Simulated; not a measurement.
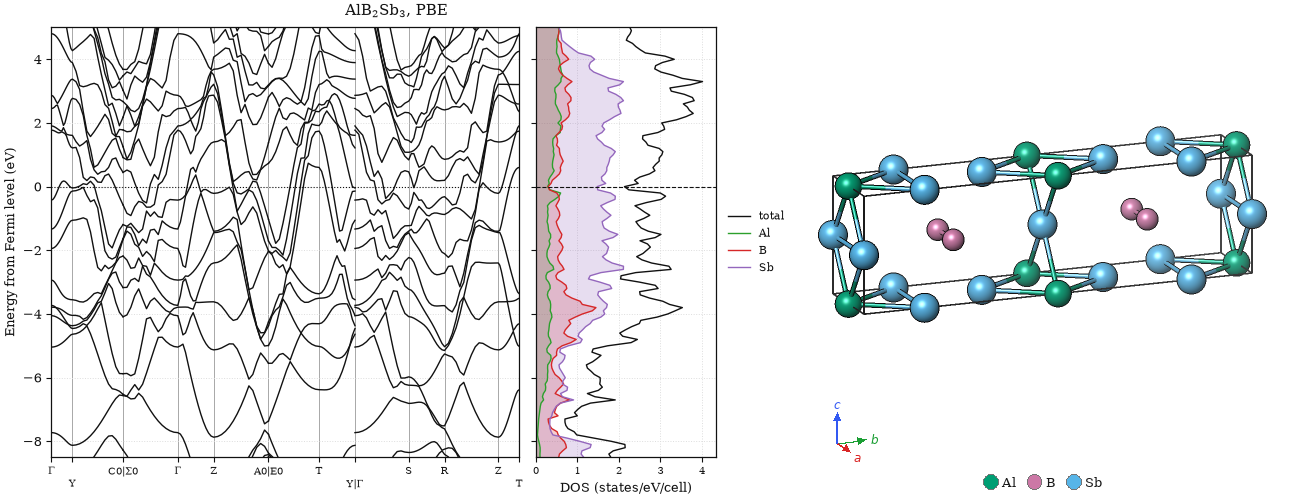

Band structure and density of states, beside the structure. Energies are counted from the Fermi level. The partial curves are projected on Löwdin-orthogonalised atomic shells.

System: AlB₂Sb₃, space group Cmmm (No. 65), 6 atoms in the cell.

```
Al B Sb
1.0
     1.61207   -8.10543    0.00000
     1.61207    8.10543    0.00000
     0.00000    0.00000    4.73744
Al B Sb
1 2 3
Direct
  0.50000 0.50000 0.00000
  0.00000 0.50000 0.50000
  0.50000 0.00000 0.50000
  0.15620 0.84380 0.00000
  0.84380 0.15620 0.00000
  0.00000 0.00000 0.50000
```

Computed with an electronic-structure code: DFT PBE, scalar-relativistic, plane waves, PAW, no spin polarisation, 12×12×8 k mesh, 420 eV cutoff, Gaussian smearing of 0.1 eV.

> Does this material conduct, going by its bands?

A metal: 5 bands cross the Fermi level along this path.

> What is the density of states at the Fermi level?

The density of states at the Fermi level is about 2.4 per eV and cell (mean within 0.25 eV), or 0.41 per atom.

> Which states dominate at the Fermi level?

By projected weight, the states within 0.3 eV of the Fermi level are Sb (65 %), B (15 %) and Al (15 %).

> Which levels at T lie nearest to the Fermi level?

At T the nearest levels lie 3.37 eV below and 0.60 eV above the Fermi level.

The structure is an invented one, so it need not be a known or stable phase.

Time and hardware: the PBE single point behind this (6 atoms in its input) needed 3.6 min of wall time on one thread of Arm Neoverse V2, with a peak memory of 1.4 GiB. Command: `dft run input.yaml --threads 1 --pin off --max-ram 2560MiB --backend cpu --events-out ev --progress --plain --runs-dir out`. The host was shared, so the time is rough. The program was a development build.
